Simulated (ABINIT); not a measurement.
# Electron bands of PbF₂

Fluorocronite (PbF₂) (space group Fm3̄m, No. 225), with a = 5.927 Å. These bands were calculated in ABINIT with the LDA functional (a plane-wave cutoff of 980 eV). Dots are the computed points. Zero is the top of the valence band.

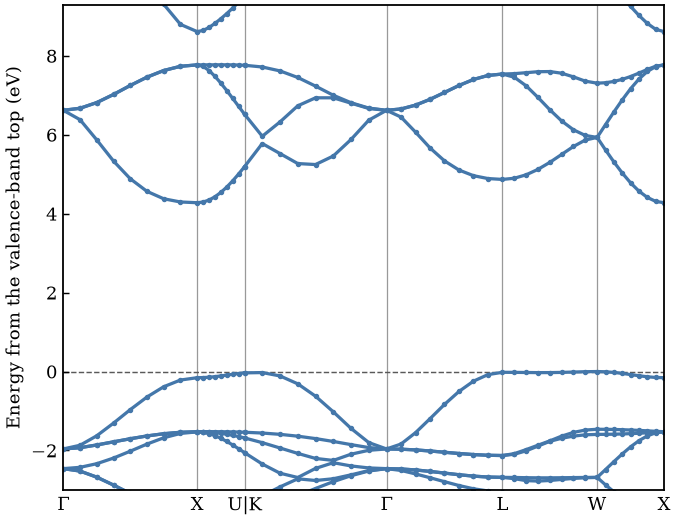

## Questions

1. Where on the path is the highest filled state?
2. Where is the bottom of the conduction band?
3. Is the gap on this path direct, and how large is it?

## Answers

1. At W.
2. At X.
3. Indirect, 4.28 eV; the smallest vertical gap is 4.43 eV.

LDA as a rule gives too small a gap, so the measured one is probably larger. Spin–orbit coupling is left out; with Pb in the crystal it would split and shift some of these bands, gaps included.

Measured cost of this study's runs, whether or not they are used above (ABINIT, LDA, PbF2, 3 atoms, cutoff 36 Ha), all on 4 MPI ranks of Arm Neoverse V1, shared host:

| run | k-mesh | wall time |
| --- | --- | --- |
| SCF | 6×6×6 | 18 s |
| bands | – | 23 s |

Each time is that of one step. Some steps read the files of earlier runs, which need not all be listed here.
